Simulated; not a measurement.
# HgTe (Coloradoite, F-43m): from the cell to its phonons, part 2 of 2

Task: relax HgTe (Coloradoite, F-43m), then find its harmonic phonons.

DFT PBEsol, scalar-relativistic, plane waves, PAW.

So far: The starting structure; Relaxation. The relaxed cell has a = 6.509 Å (conventional setting).

The database entry behind the starting cell differs from later determinations by our own check (about 0.5 % short), so it need not match the best structure at ambient conditions.

## (3) Relaxing to small forces for the phonons

Phonons need a cell at rest on their own settings, so the relaxation is repeated with tight tolerances on forces and stress, using the mesh and the filling of the phonon run that follows.

File input.yaml:

```yaml
crystal:
  lattice:
    - [0.0, 3.254686348, 3.254686348]
    - [3.254686348, 0.0, 3.254686348]
    - [3.254686348, 3.254686348, 0.0]
  atoms:
    - { symbol: Hg, position: [0.0, 0.0, 0.0] }
    - { symbol: Te, position: [0.25, 0.25, 0.25] }
kpoints:
  mp_grid: { grid: [14, 14, 14] }
hamiltonian:
  xc: pbesol
scf:
  occupations: { method: methfessel_paxton, width: 0.2 }
output:
  forces: true
  stress: true
  eigenvalues: true
relax:
  adjacent_minimum: "off"
  f_tol: 0.001
  max_steps: 60
  cell: { stress_tol: 0.01 }
```

On the command line:

```
$ dft run input.yaml --threads 4 --pin off --max-ram 8192MiB --backend cpu --events-out ev --progress --plain --runs-dir out
```

Numbers of over 12 decimals in the logs are rounded to 6 here.

The program printed:

```text
[...]
Crystal: 2 atoms, lattice volume = 68.954 Å³
Basis set: ecut = 420 eV, 1363 PW (Γ), exchange–correlation on 64×64×64 points (8 copies of the dense FFT grid, shifted against one another)
Bands: 22, of which v1, the nominal top of the filled ones, is band 18 counted from 1 (17 counted from 0)
Symmetry: 24 space group operations
[...]
k-point 103: bands = [... 14 lower, 2.1163, 2.8321, 5.6859, 5.7804, 11.2203, 12.4915, 13.8219, 14.4582]
--- Relaxed structure (1 steps of the walk, 1 accepted, 1 SCFs on fresh bases) ---
[...]
cell:  # Å, volume = 68.9537 Å³
    - [0.0, 3.254686348, 3.254686348]
    - [3.254686348, 0.0, 3.254686348]
    - [3.254686348, 3.254686348, 0.0]
  atoms:
    - { symbol: Hg, position: [0.0, 0.0, 0.0] }
    - { symbol: Te, position: [0.25, 0.25, 0.25] }
[key lines of the parts left out:]
SCF converged after 6 iterations
Free energy (F): -20569.815276 eV
Fermi energy:    8.296909 eV
P = ⅓ Tr σ = -0.0034 GPa (-0.034 kbar)
```

Run time: 4.9 s. Hardware: 4 threads of AMD EPYC 9B14 (Zen 4), shared host; peak memory 0.58 GiB.

Little changed from the start: no atom moved by 0.005 Å and no cell edge by 0.1 %.

This step gave:

| Property | Result |
| --- | --- |
| pressure | -0.003389 GPa |

The forces vanish by symmetry and the pressure is -0.003 GPa, within the tolerances set. The cell now holds 34.48 Å³/atom.

## (4) Zone-centre response

The zone centre is the only wavevector solved here; it holds the modes that light can see, as far as symmetry allows. No field response is asked, since the mesh shows no gap.

input.yaml, as its differences from that of step 3:

```diff
@@ -15,9 +15,4 @@
 output:
-  forces: true
-  stress: true
   eigenvalues: true
-relax:
-  adjacent_minimum: "off"
-  f_tol: 0.001
-  max_steps: 60
-  cell: { stress_tol: 0.01 }
+phonons:
+  method: dfpt
```

The program printed:

```text
zone centre: on kpoints.mp_grid the ground state, and the responses unless they are solved on pairs of k-points, stand on 244 of the mesh's 2744 k-points, reduced under 8 symmetry operations, with k and −k counted as one. Each operation leaves every solved displacement unchanged or reverses it
[...]
Crystal: 2 atoms, lattice volume = 68.954 Å³
Basis set: ecut = 420 eV, 1363 PW (Γ), exchange–correlation on 64×64×64 points (8 copies of the dense FFT grid, shifted against one another)
Bands: 22, of which v1, the nominal top of the filled ones, is band 18 counted from 1 (17 counted from 0)
Symmetry: 24 space group operations
k-points: 244 of 2744 (irreducible under 8 space group operations, time reversal used)
[...]
SCF iter   1: F=—  HF=-20569.817217 eV  |F-HF|=—  |Δ(HF+E_count)|=         —  Δρ=2.71e-3  dr2=8.10e-3  ethr=1.77e-3  ⟨swp⟩=5.7  Hψ=24133  notcnv=0
[...]
SCF iter   8: F=-20569.815276 eV  HF=-20569.815276 eV  |F-HF|=3.64e-12  |Δ(HF+E_count)|=  4.37e-10  S|Δr|=    0.00e0  Δρ=8.23e-8  dr2=4.49e-12  ethr=1.00e-12  ⟨swp⟩=7.5  Hψ=26725  notcnv=0
SCF 1 converged in 8 iterations: F = -20569.815276 eV  dr2 = 4.49e-12
[...]
DFPT response loops at Γ: preconditioner auto → none (partly filled bands, converged f_vac=0.183); β = 0.50; Broyden in place of MSR1
SCF converged after 8 iterations
[...]
Free energy (F): -20569.815276 eV
[...]
Internal energy: -20569.815986 eV  (E = F + TS)
E sigma→0 (E₀):  -20569.815454 eV
Entropy (-TS):   0.000709 eV (0.355 meV/atom)
Fermi energy:    8.296908 eV
[...]
--- Band table (eV; the first three rows and the last of 244) ---
  k-point 0: bands = [... 14 lower, 1.5419, 7.4017, 8.2497, 8.2497, 8.2497, 12.4882, 12.4882, 12.4882]
  k-point 1: bands = [... 14 lower, 1.5410, 6.9436, 8.1910, 8.1910, 8.5695, 12.3920, 12.5685, 12.5685]
  k-point 2: bands = [... 14 lower, 1.5395, 6.1591, 8.0361, 8.0361, 8.9215, 12.3944, 12.7724, 12.7724]
  k-point 243: bands = [... 14 lower, 2.1163, 2.8321, 5.6859, 5.7804, 11.2203, 12.4915, 13.8219, 14.4582]
--- Phonons (Γ-DFPT): 2 representative perturbations + reference, on 244 of 2744 k-points (Σ response iterations 6) ---
  k mesh reduced under 8 symmetry operations, with k and −k counted as one. Each operation leaves every solved displacement unchanged or reverses it
  ASR residual: 1.800e-4 → 0.000e0 eV/Å²; symmetrization residual: 7.422e-5 eV/Å²
  ASR residual per site (eV/Å²): 1.80e-4 5.20e-5
  Γ frequencies (cm⁻¹): 0.00 0.00 0.00 108.89 108.89 108.89
  non-analytic LO–TO correction: not included (Born effective charges unavailable; polar crystals: no LO–TO splitting at Γ)
```

The job ended after 19 s (4 threads; peak memory 1.3 GiB; 71 s of CPU time).

This step gave:

| Property | Result |
| --- | --- |
| sum-rule residual before enforcement | 1.80e-4 eV/Å² |
| point group | -43m |
| highest optical mode at the zone centre (no LO-TO term) | 108.9 cm⁻¹ |
| lowest optical zone-centre mode | 108.9 cm⁻¹ |

Patterns of degenerate modes are one choice out of their space. Modes at Γ, with each element's share of the kinetic energy:

| mode | frequency (cm⁻¹) | symmetry | Hg % | Te % |
| --- | --- | --- | --- | --- |
| 1 | 0.0 | acoustic | 61 | 39 |
| 2 | 0.0 | acoustic | 61 | 39 |
| 3 | 0.0 | acoustic | 61 | 39 |
| 4 | 108.9 | T2 | 39 | 61 |
| 5 | 108.9 | T2 | 39 | 61 |
| 6 | 108.9 | T2 | 39 | 61 |

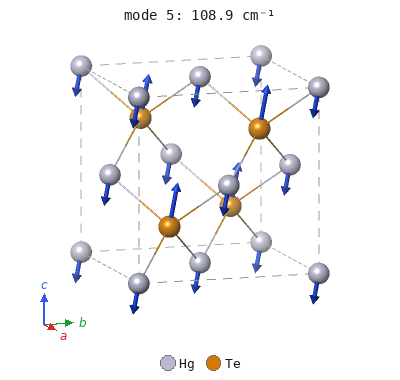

Displacement patterns of mode 5 at Γ; arrows are exaggerated. Bonds to atoms that aren't drawn are left out. Some periodic images of atoms are drawn too.

Before it was imposed, the acoustic sum rule was missed by 1.8e-4 eV/Å². Small misses are needed for a sound result but don't prove that mesh and cutoff are converged. The lowest optical mode is real, 109 cm⁻¹.

## (5) Summary of results

```
space group after relaxation (within 0.01 Å)            : F-43m
volume per atom                                         : 34.5 Å³
electronic character                                    : no gap on this mesh
highest optical mode at the zone centre (no LO-TO term) : 109 cm⁻¹
lowest optical zone-centre mode                         : 109 cm⁻¹
imaginary modes at Γ (the only wavevector solved)       : none
```

The structure is stable against zone-centre distortions, since no mode there is imaginary; other wavevectors were not solved, so zone-boundary instabilities are untested. The optical modes at Γ form one degenerate level at 109 cm⁻¹. No dispersion was computed. Where the functional closes the gap at Γ, the partly filled states at that one point of a Γ-centred mesh soften the zone-centre modes by up to a few per cent. With no gap, or one that is small against the smearing, the frequencies hang on the k mesh and the smearing, most of all near Kohn anomalies. A semilocal functional can close a gap that the real compound would have, so the metallic treatment may be an artefact of the level. Spin-orbit coupling is left out, which can matter for the heavy elements here. These are harmonic frequencies at zero temperature: anharmonic shifts, linewidths and thermal expansion are left out.

[Logs are printed without paths, hosts, clocks, repeated set-up lines and the standing remarks that a program may print on its own settings, such as how far it seeks lower states.]

[Hosts, paths, dates, database ids (printed as entryN), source tags and the programs' standing remarks are cut or masked in the printed files.]
